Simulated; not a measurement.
Run report: Si16CO, single-point calculation

- system: Si16CO (slab, 18 atoms in the cell)
- method: DFT PBE+D3(BJ), scalar-relativistic, plane waves, PAW, PAW set soft_1, no spin polarisation

The structure derives from a Materials Project entry. Figures and captions count atoms from 1; the log counts them from 0 in places.

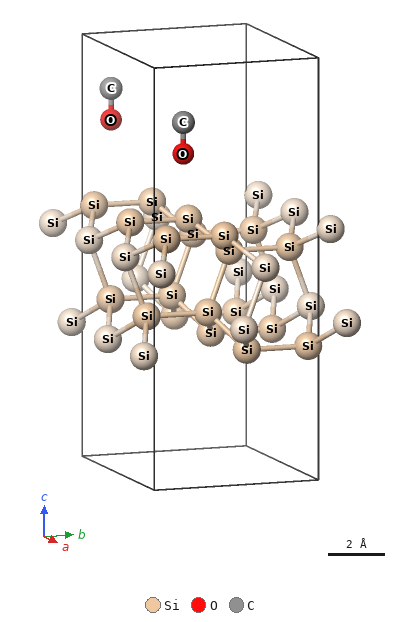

*The structure as given in the input (ball-and-stick view of the cell of the calculation, with the vacuum cut short, seen slightly off an axis; neighbours outside the cell are drawn fainter). An atom can appear more than once, as a periodic image.*

Near neighbours in the periodic cell (some may lie outside the picture): Si has 3 Si at 2.23 to 2.36 Å; Si has 4 Si at 2.29 to 2.36 Å; O has 1 C at 1.15 Å; C has 1 O at 1.15 Å.

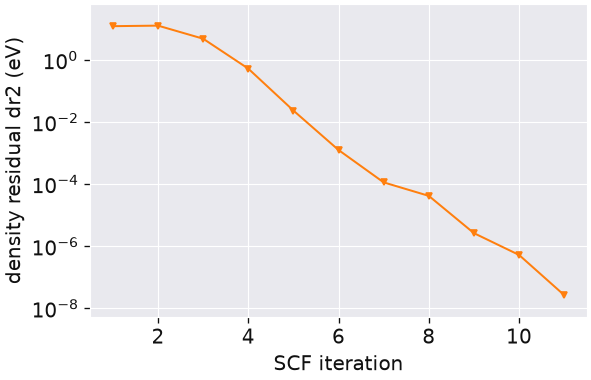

*Convergence of the self-consistent field: density residual dr2 against the SCF iteration.*

The residual falls almost steadily, with no more than small rises.

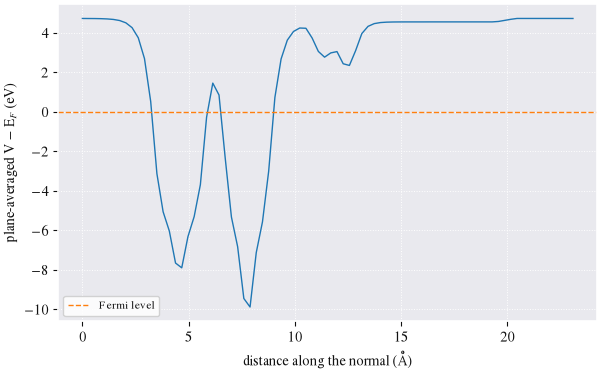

*Plane average of the electrostatic potential energy of an electron across the cell, from the Fermi level.*

The vacuum level lies 4.55 eV above the Fermi level on the upper side and 4.72 eV on the lower.

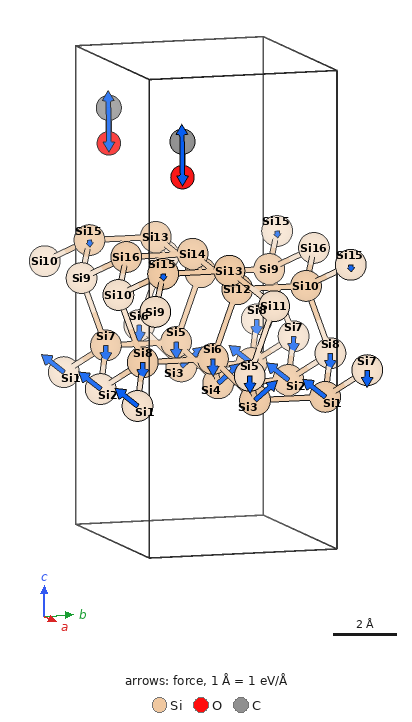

*Forces on the atoms as blue arrows (ball-and-stick view of the cell of the calculation, with the vacuum cut short, seen slightly off an axis; neighbours outside the cell are drawn fainter; atoms are numbered from 1 in the order of the input); the smallest are left out.*

The largest act on O17 (1.74 eV/Å); C18 (1.46 eV/Å); Si1, Si3 (1.00 eV/Å); Si4 (0.99 eV/Å), among others. The geometry is not a stationary point of this energy.

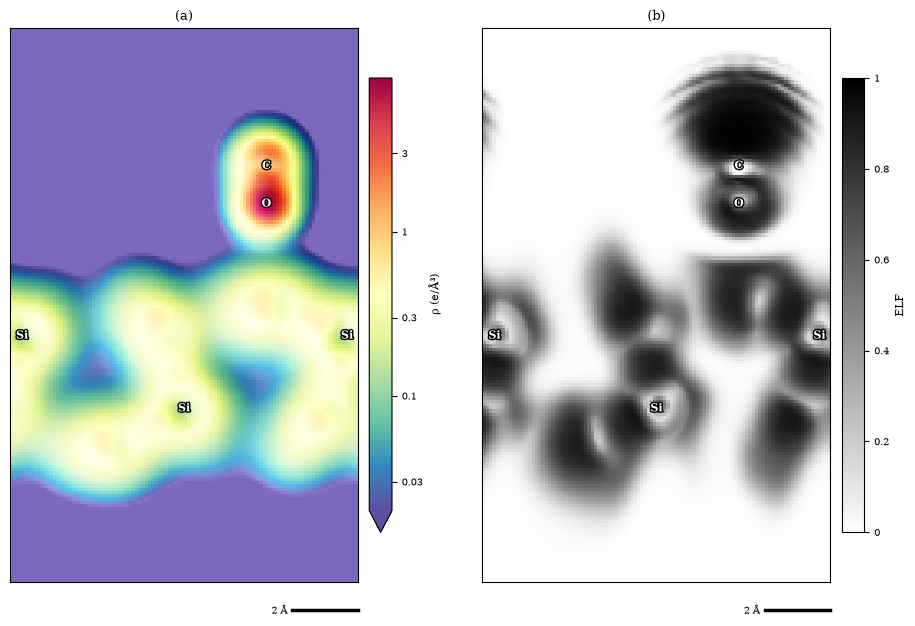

*(a) valence pseudo-density; (b) electron localisation function on the (110) plane of the calculation cell, a cut from vacuum to vacuum.*

C–O (1.15 Å): ρ is about 4 e/Å³ halfway; the ELF peaks at about 0.85 between the atoms (inside overlapping PAW spheres, so only a guide) (a multiple bond by its length, whose ELF region spreads away from the axis). The density dies away to nearly zero in the vacuum. In a PAW calculation such maps are meaningful between the atoms, not at the nuclei.

The input that produced these results follows, with the program's output.

### The input
```yaml
crystal:
  lattice:
    - [7.6310340394, 0.0, 0.0]
    - [0.0, 6.3129357895, 0.0]
    - [0.0, 0.0, 23.3818711397]
  atoms:
    - { symbol: Si, position: [0.0, 0.9369021388, 0.1710727074] }
    - { symbol: Si, position: [0.5, 0.9369021388, 0.1710727074] }
    - { symbol: Si, position: [0.0, 0.5630978612, 0.1710727074] }
    - { symbol: Si, position: [0.5, 0.5630978612, 0.1710727074] }
    - { symbol: Si, position: [0.25, 0.4369021388, 0.2181794972] }
    - { symbol: Si, position: [0.75, 0.4369021388, 0.2181794972] }
    - { symbol: Si, position: [0.25, 0.0630978612, 0.2181794972] }
    - { symbol: Si, position: [0.75, 0.0630978612, 0.2181794972] }
    - { symbol: Si, position: [0.25, 0.9332664454, 0.3129675409] }
    - { symbol: Si, position: [0.75, 0.9332664454, 0.3129675409] }
    - { symbol: Si, position: [0.25, 0.5667335546, 0.3129675409] }
    - { symbol: Si, position: [0.75, 0.5667335546, 0.3129675409] }
    - { symbol: Si, position: [0.0, 0.4266292815, 0.3520621207] }
    - { symbol: Si, position: [0.5, 0.4266292815, 0.3520621207] }
    - { symbol: Si, position: [0.0, 0.0733707185, 0.3520621207] }
    - { symbol: Si, position: [0.5, 0.0733707185, 0.3520621207] }
    - { symbol: O, position: [0.0, 1.1766292815, 0.484643469] }
    - { symbol: C, position: [0.0, 1.1766292815, 0.5338268723] }
basis:
  ecutwfc: 420
kpoints:
  mp_grid: { grid: [4, 4, 1] }
hamiltonian:
  xc: pbe
  pseudopotentials: { kind: paw, paw: { folder: soft_1 } }
  dispersion: d3bj
scf:
  occupations: { method: gaussian, width: 0.05 }
output:
  forces: true
  eigenvalues: true
  write_density: true
  write_potential: true
  elf: true
  volumetric_format: npy
efield:
  axis: 3
  dipole_correction: true
  ramp_width: 0.04
```

Launch command:
```bash
dft run input.yaml --threads 1 --pin off --max-ram 3072MiB --backend cpu --events-out ev --progress --plain --runs-dir out
```

### The program's output
```
Engine: dft, aarch64-unknown-linux-gnu
Pseudopotentials: kind: paw
Pseudopotential: Si, paw, valence charge 4, recommended cutoff 420 eV (normal), [file]
Pseudopotential: O, paw, valence charge 6, recommended cutoff 420 eV (normal), [file]
Pseudopotential: C, paw, valence charge 4, recommended cutoff 420 eV (normal), [file]
Functional definition: PBE
  parameter kappa = 0.804
  parameter beta = 0.06672455060314922
  exchange = pbe_x(kappa = kappa, mu = beta*pi^2/3)
  correlation = pbe_c(beta = beta)
Crystal: 18 atoms, lattice volume = 1126.404 Å³
Basis set: ecut = 420 eV, 22067 PW (Γ), exchange–correlation on 108×90×320 points (8 copies of the dense FFT grid, shifted against one another)
Bands: 55, of which v1, the nominal top of the filled ones, is band 37 counted from 1 (36 counted from 0)
Symmetry: 2 space group operations
Space group: Pm (ITA 6), of the structure as read, at distance tolerance 1.0e-4 Å
k-points: 9 of 16 (time reversal used)
Non-local potential: Si, projectors of the file, l = 0: 2, l = 1: 2, l = 2: 1
Non-local potential: O, projectors of the file, l = 0: 2, l = 1: 2, l = 2: 1
Non-local potential: C, projectors of the file, l = 0: 2, l = 1: 2, l = 2: 1
PAW form: soft (Blöchl's): semilocal exchange-correlation on the pseudo side does not see the compensation charge
PAW one-centre angular grid: Si, 110 points (default); XC on 64 Gauss nodes
PAW one-centre angular grid: O, 110 points (default); XC on 64 Gauss nodes
PAW one-centre angular grid: C, 110 points (default); XC on 64 Gauss nodes
Initial wavefunctions: pseudopotential atomic-orbital guess
Functional: x = pbe(κ = 0.804, μ = 0.2195149727645171), c = pbe(β = 0.06672455060314922)
SCF iter   1: F=—  HF=-10988.952915 eV  |F-HF|=—  |Δ(HF+E_count)|=         —  Δρ=3.01e-2  dr2=1.23e1  ethr=3.10e-3  p=0.000 e·Å  D=2.07e-7 V/Å  ΔV_dip=-0.00 eV  dr2_dipole=3.05e-3  V_vac-E_F(+/−)=6.14/6.14 eV  ⟨swp⟩=9.2  Hψ=3073  notcnv=0  defer=21
efield: sawtooth ramp at fractional position 0.8324 (placed from the atoms, in the widest stretch of the axis that holds none; the zero of the levels goes with the place), width 0.0400; the density the first Hamiltonian is built on has a dipole p = 0.000 e·Å; the dipole correction subtracts the counter field D = 2.07e-7 V/Å, which shifts the + side's vacuum level by -0.00 eV against the − side's; the planar-averaged density in the ramp window peaks in size at 2.6e-7 e/Å³
preconditioner: auto → LDOS  [metal: Δε(μ)=0.073 eV  Ē_g=7.773 eV  σ=0.050 eV  W_gap=0.48  n_scr=102 (ndim 8)  ℏωp=9.4 eV  f_vac=0.574  D(μ)=4.35/eV (n_scr^D=8)  β→1.0]
SCF iter   2: F=—  HF=-10988.256673 eV  |F-HF|=—  |Δ(HF+E_count)|=   6.96e-1  Δρ=3.28e-2  dr2=1.28e1  ethr=3.10e-3  p=0.298 e·Å  D=4.78e-2 V/Å  ΔV_dip=-1.12 eV  dr2_dipole=3.54e-1  V_vac-E_F(+/−)=3.46/4.58 eV  ⟨swp⟩=4.1  Hψ=1401  notcnv=0  defer=109
SCF iter   3: F=—  HF=-10986.849774 eV  |F-HF|=—  |Δ(HF+E_count)|=    1.41e0  Δρ=2.04e-2  dr2=4.85e0  ethr=3.10e-3  p=-0.156 e·Å  D=-2.51e-2 V/Å  ΔV_dip=0.59 eV  dr2_dipole=3.85e-2  V_vac-E_F(+/−)=5.69/5.11 eV  ⟨swp⟩=3.4  Hψ=1363  notcnv=0  defer=104
SCF iter   4: F=—  HF=-10985.851936 eV  |F-HF|=—  |Δ(HF+E_count)|=   9.98e-1  Δρ=5.99e-3  dr2=5.27e-1  ethr=3.10e-3  p=-0.031 e·Å  D=-5.06e-3 V/Å  ΔV_dip=0.12 eV  dr2_dipole=1.21e-2  V_vac-E_F(+/−)=5.05/4.93 eV  ⟨swp⟩=2.1  Hψ=795  notcnv=0  defer=109
SCF iter   5: F=—  HF=-10985.744532 eV  |F-HF|=—  |Δ(HF+E_count)|=   1.07e-1  Δρ=1.27e-3  dr2=2.35e-2  ethr=7.12e-4  p=0.030 e·Å  D=4.86e-3 V/Å  ΔV_dip=-0.11 eV  dr2_dipole=1.45e-4  V_vac-E_F(+/−)=4.69/4.81 eV  ⟨swp⟩=2.6  Hψ=861  notcnv=0  defer=113
SCF iter   6: F=—  HF=-10985.742035 eV  |F-HF|=—  |Δ(HF+E_count)|=   2.50e-3  Δρ=2.22e-4  dr2=1.26e-3  ethr=3.18e-5  p=0.048 e·Å  D=7.75e-3 V/Å  ΔV_dip=-0.18 eV  dr2_dipole=4.16e-9  V_vac-E_F(+/−)=4.57/4.76 eV  ⟨swp⟩=2.4  Hψ=764  notcnv=0  defer=111
SCF iter   7: F=—  HF=-10985.742315 eV  |F-HF|=—  |Δ(HF+E_count)|=   2.81e-4  Δρ=8.02e-5  dr2=1.14e-4  ethr=1.71e-6  p=0.049 e·Å  D=7.81e-3 V/Å  ΔV_dip=-0.18 eV  dr2_dipole=2.64e-6  V_vac-E_F(+/−)=4.55/4.73 eV  ⟨swp⟩=2.1  Hψ=640  notcnv=0  defer=111
SCF iter   8: F=—  HF=-10985.742366 eV  |F-HF|=—  |Δ(HF+E_count)|=   5.06e-5  Δρ=3.49e-5  dr2=4.19e-5  ethr=1.54e-7  p=0.047 e·Å  D=7.55e-3 V/Å  ΔV_dip=-0.18 eV  dr2_dipole=1.17e-7  V_vac-E_F(+/−)=4.55/4.73 eV  ⟨swp⟩=2.3  Hψ=746  notcnv=0  defer=111
SCF iter   9: F=—  HF=-10985.742318 eV  |F-HF|=—  |Δ(HF+E_count)|=   4.83e-5  Δρ=1.16e-5  dr2=2.64e-6  ethr=5.67e-8  p=0.047 e·Å  D=7.49e-3 V/Å  ΔV_dip=-0.18 eV  dr2_dipole=2.12e-9  V_vac-E_F(+/−)=4.55/4.73 eV  ⟨swp⟩=2.1  Hψ=656  notcnv=0  defer=111
SCF iter  10: F=—  HF=-10985.742320 eV  |F-HF|=—  |Δ(HF+E_count)|=   2.17e-6  Δρ=5.58e-6  dr2=5.24e-7  ethr=3.56e-9  p=0.046 e·Å  D=7.44e-3 V/Å  ΔV_dip=-0.17 eV  dr2_dipole=1.91e-8  V_vac-E_F(+/−)=4.55/4.72 eV  ⟨swp⟩=2.0  Hψ=688  notcnv=0  defer=111
SCF iter  11: F=-10985.742320 eV  HF=-10985.742320 eV  |F-HF|=2.35e-8  |Δ(HF+E_count)|=   1.34e-7  Δρ=1.11e-6  dr2=2.66e-8  ethr=1.35e-10  p=0.046 e·Å  D=7.44e-3 V/Å  ΔV_dip=-0.17 eV  dr2_dipole=8.36e-10  V_vac-E_F(+/−)=4.55/4.72 eV  ⟨swp⟩=26.9  Hψ=6071  notcnv=0
SCF 1 converged in 11 iterations: F = -10985.742320 eV  dr2 = 2.66e-8
  greatest PAW one-centre occupation: 0.893 electrons in one spin orbital (limit 2), on the O atom at site 16 (counted from 0), in its partial waves of l = 0
WARN: The output density's exchange-correlation potential varies sharply where the density is thin. Do not read a vacuum level from v_tot or v_xc, or from such a field of the output density. On a cell that repeats whose density bears no net charge and no dipole along the vacuum's axis use v_es (v_loc + v_h of the components); under efield.dipole_correction with no amplitude use v_es + v_field, which holds any external_charges[].barrier, or the levels of the report's work_function block, which leave it out; under a non-zero efield.amplitude the vacuum is tilted and has no level; on a cell that repeats and bears such a dipole with no correction it is tilted too, and efield.dipole_correction with no amplitude gives each side of its ramp a level where efield: is served; in a cell that repeats whose density bears a net charge (total_charge, or a fill off its count) it is curved and has none; of a slab under crystal.periodic whose density bears no net charge use v_es, which has a level on each side, short of where the two are joined; of another it falls or rises all the way out and has none; of a slab beside external_charges read slab_vacuum_level instead, which it has where they leave it neutral. The grid or the basis barely resolves most such structure, and the values can differ between equally converged runs; as a rule a tighter scf.convergence.dr2_threshold does not remove it. Where the density itself ripples (under the LDA too) a higher basis.ecutwfc lessens it. The files hold the spikes' plane waves up to the density's cutoff. Files: v_tot_of_output_density and the like, and their columns of v_z.tsv (output.write_potential); v_xc_of_output_density and the like, and their columns of v_comp_z.tsv (output.write_potential_components). Measured: with its Gaussian average of σ = 0.25 Å subtracted twice, the exchange-correlation potential is over 0.1 eV at 2249 of the grid points where the equally averaged density (valence and model cores) is under 1e-3 e/Å³, and 0.747 eV at the most among them, at an averaged density of 1.8e-4 e/Å³. The input density's (outcome.potential() and, of a run that writes arrays, v_tot and v_xc) is over 0.1 eV, so measured, at 2245 points of its own thin density, 0.744 eV at the most. See output.write_potential in the manual, Limitations
SCF converged after 11 iterations
Free energy (F): -10985.742320 eV
Harris-Foulkes:  -10985.742320 eV  (|F-HF|=2.35e-8)
Internal energy: -10985.737302 eV  (E = F + TS)
E sigma→0 (E₀):  -10985.739811 eV
Entropy (-TS):   -0.005018 eV (-0.279 meV/atom)
Fermi energy:    -1.327089 eV
Dipole field:    D = 0.007452 V/Å  (p = 0.046389 e·Å, saw-weighted, corrected)
Work function:   Φ+ = 4.5498 eV   Φ− = 4.7240 eV
Levels:          The Fermi level and band energies are counted from a zero that moves with the ramp; work functions are not
--- Per-component energies (eV) ---
  E_band       = -514.946777
  E_kinetic    = 881.831045
  E_local      = -17872.601883  (includes V_loc(G=0)·N_el)
  E_nonlocal   = 444.747995
  E_hartree    = 8499.596573
  E_xc         = -1008.844141
  E_vxc        = -894.824718  (∫ρ·V_xc dr)
  E_paw        = -8445.346863  (= ΣΔE_a)
  E_vpaw       = -74.017330  (= ΣTr[D̂ρ^β])
  E_aug_tail   = 0.001394  (compensation charges beyond the density's cutoff)
  E_efield     = 0.000173  (sawtooth field / dipole correction)
  E_vefield    = 0.726878  (∫n·V_field dr)
  E_ewald      = 6519.155852
  E_disp       = -4.277446  (pairwise vdW)
  E_smearing   = -0.005018  (= −TS)
  E_closure    = -0.000000  (closes the sum)
  Σ components = -10985.742320   (vs F -10985.742320, Δ=0.00e0)
--- Forces (eV/Å), atoms counted from 1 ---
  atom   1  Si     0.00000000    -0.77716426     0.62237640
  atom   2  Si     0.00000000    -0.76089950     0.60403615
  atom   3  Si     0.00000000     0.77524269     0.62241985
  atom   4  Si     0.00000000     0.76667826     0.62659510
  atom   5  Si     0.00685721     0.01235385    -0.59504006
  atom   6  Si    -0.00685721     0.01235385    -0.59504006
  atom   7  Si    -0.00147145    -0.00807292    -0.59058893
  atom   8  Si     0.00147145    -0.00807292    -0.59058893
  atom   9  Si    -0.00558277    -0.00893585     0.00365706
  atom  10  Si     0.00558277    -0.00893585     0.00365706
  atom  11  Si    -0.01839486    -0.00771921    -0.00867503
  atom  12  Si     0.01839486    -0.00771921    -0.00867503
  atom  13  Si     0.00000000     0.01890696    -0.09154620
  atom  14  Si     0.00000000    -0.06670113    -0.02242205
  atom  15  Si     0.00000000     0.02231036    -0.24514278
  atom  16  Si     0.00000000     0.06811691    -0.00861409
  atom  17  O      0.00000000    -0.02456528     1.73601551
  atom  18  C      0.00000000     0.00282243    -1.46250418
  max |Σ_I F_I| component: 8.02e-5 eV/Å
--- Band table (eV; the first three rows and the last of 9) ---
  k-point 0: bands = ["-26.0202", "-13.0016", "-11.6951", "-11.3058", "-11.2194", "-10.6312", "-10.3647", "-9.7193", "-9.3248", "-9.2386", "-8.9048", "-8.6601", "-8.6506", "-8.5822", "-8.1648", "-7.7077", "-7.0524", "-6.7137", "-6.0647", "-5.7540", "-5.6225", "-5.3198", "-5.1473", "-4.7646", "-4.6875", "-4.0026", "-3.9803", "-3.7833", "-3.0062", "-2.9756", "-2.6761", "-2.5897", "-2.3736", "-2.2249", "-1.9231", "-1.4384", "-1.4064", "-1.2797", "-1.0439", "-0.1375", "0.1121", "0.3709", "0.7004", "0.7419", "0.9188", "0.9464", "1.2313", "1.7085", "1.7223", "1.7329", "1.7571", "1.8661", "2.1243", "2.1806", "2.5291"]
  k-point 1: bands = ["-26.0202", "-12.7994", "-11.5105", "-11.3145", "-11.1924", "-11.1205", "-10.2512", "-10.0235", "-9.8151", "-9.6330", "-8.6848", "-8.6616", "-8.6405", "-8.0789", "-7.7762", "-7.5732", "-7.2631", "-7.2570", "-6.0615", "-5.8044", "-5.0434", "-4.9934", "-4.6839", "-4.5671", "-4.0726", "-3.8365", "-3.4663", "-3.3942", "-3.3620", "-3.2976", "-2.8471", "-2.7298", "-2.4303", "-2.3970", "-2.0787", "-1.7839", "-1.4943", "-1.3791", "-1.0124", "-0.3979", "0.0220", "0.2276", "0.3615", "0.6550", "0.7995", "0.8074", "1.0266", "1.0958", "1.5684", "1.7237", "1.8535", "1.9475", "2.1420", "2.2221", "2.4886"]
  k-point 2: bands = ["-26.0202", "-12.2468", "-12.1659", "-11.2510", "-10.9323", "-10.8603", "-10.6661", "-10.4921", "-10.0972", "-9.5544", "-8.6651", "-8.6518", "-8.3294", "-8.1952", "-8.0486", "-7.9902", "-6.9151", "-6.8076", "-6.0467", "-5.3780", "-5.3406", "-4.0832", "-4.0514", "-3.9972", "-3.7211", "-3.6832", "-3.6612", "-3.6322", "-3.4061", "-3.3612", "-3.3250", "-2.4989", "-2.4148", "-2.3694", "-2.3202", "-2.2996", "-1.8630", "-1.0839", "-0.9017", "-0.5777", "-0.3792", "0.3235", "0.5084", "0.5439", "0.6868", "0.7661", "0.7908", "0.8229", "0.8939", "1.0189", "1.1255", "1.7301", "1.7395", "1.8246", "1.8816"]
  k-point 8: bands = ["-26.0202", "-11.7282", "-11.7002", "-11.6457", "-11.6456", "-11.2082", "-10.4711", "-10.4451", "-10.3341", "-10.3315", "-8.6621", "-8.6509", "-7.4566", "-7.4551", "-7.3244", "-7.3239", "-6.1059", "-6.0958", "-6.0805", "-6.0187", "-5.9777", "-4.7988", "-4.7795", "-4.6021", "-4.6000", "-3.9897", "-3.9890", "-3.8583", "-3.8562", "-3.3435", "-3.3417", "-3.2402", "-3.2370", "-2.0052", "-1.9245", "-1.7971", "-1.7935", "-1.0506", "-1.0486", "-0.8286", "-0.8206", "0.7773", "0.7882", "1.0620", "1.0766", "1.1427", "1.1478", "2.0161", "2.0418", "2.0418", "2.0826", "2.7156", "2.7199", "2.9523", "2.9903"]
```

### Key numbers

| quantity | value |
| --- | --- |
| outcome | converged |
| electrons treated | 74 |
| free energy | −10985.7423 eV |
| work function, top face | 4.55 eV |
| work function, bottom face | 4.72 eV |
| Fermi energy | −1.327 eV |
| gap on the k-point mesh | none (metallic) |
| work function (upper face) | 4.55 eV |
| largest force (length of the vector) | 1.736 eV/Å |
| hardware | 1 thread of Arm Neoverse V2, 24 GiB of memory available, shared host |
| wall time | 75 s |
| peak memory | 1.1 GiB |

The program warns: the exchange-correlation potential is rough where the density is thin.
